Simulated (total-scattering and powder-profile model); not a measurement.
# CaF₂: G(r) from the crystal structure

Fluorite (CaF₂) in the cubic space group Fm3̄m, with a = 5.462 Å. G(r) = 4πr(ρ(r) − ρ₀) was simulated for X-rays from the atoms' positions and thermal motion, cut at Q = 27 Å⁻¹ as a measurement would be.

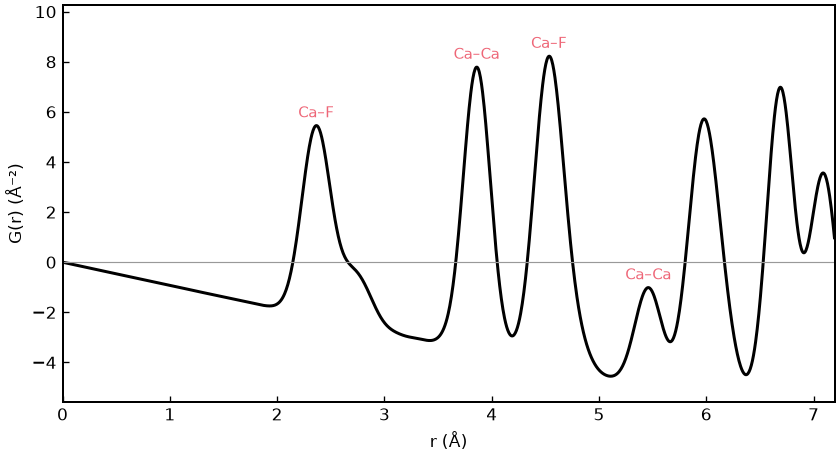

Ca–F pairs make the first peak, at 2.37 Å. In the structure Ca has eight F neighbours at 2.37 Å. Next come F–F pairs at 2.73 Å. Below the first distance there are no pairs, so G(r) falls along −4πρ₀r, here with ρ₀ = 0.074 atoms/Å³. With X-rays a pair counts by the product of its electrons: Ca–Ca weighs 4.9 times as much as F–F.

```
 pair  distance (Å)  neighbours per first atom
 Ca–F          2.37                          8
  F–F          2.73                          6
Ca–Ca          3.86                         12
  F–F          3.86                         12
 Ca–F          4.53                         24
  F–F          4.73                          8
Ca–Ca          5.46                          6
```
